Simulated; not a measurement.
# Counting the atoms in a cell of SnP

SnP, tetragonal, space group I4mm (No. 107), with a = 3.820 Å and c = 5.935 Å. Cell and atoms were relaxed with PBEsol.

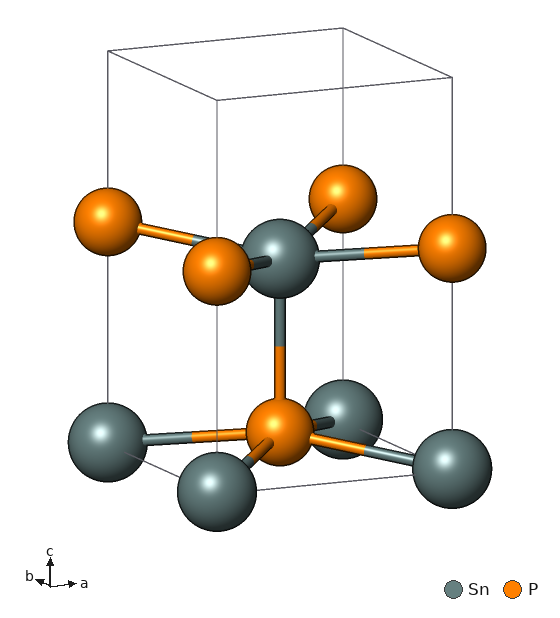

An atom on a face belongs half to this cell, one on an edge a quarter and one at a corner an eighth, since the neighbouring cells share it. That gives:

| element | place | drawn | share of each | atoms |
| --- | --- | --- | --- | --- |
| Sn | on an edge | 4 | 1/4 | 1 |
| Sn | inside | 1 | 1 | 1 |
| P | on an edge | 4 | 1/4 | 1 |
| P | inside | 1 | 1 | 1 |

So the cell holds 2 Sn and 2 P, which is two formula units of SnP.

Its volume is 86.63 Å³ and the atoms in it weigh 299.37 u, so the density is 299.37 × 1.6605 / 86.63 = 5.74 g/cm³.

Whether SnP takes this structure at room conditions isn't tested here.

Cost of the run (cell relaxation, PBEsol, SnP, 2 atoms, k-mesh 14×14×14, cutoff 420 eV): 8.5 s of wall time on 4 threads of Intel Xeon 6975P-C (Granite Rapids), shared host.
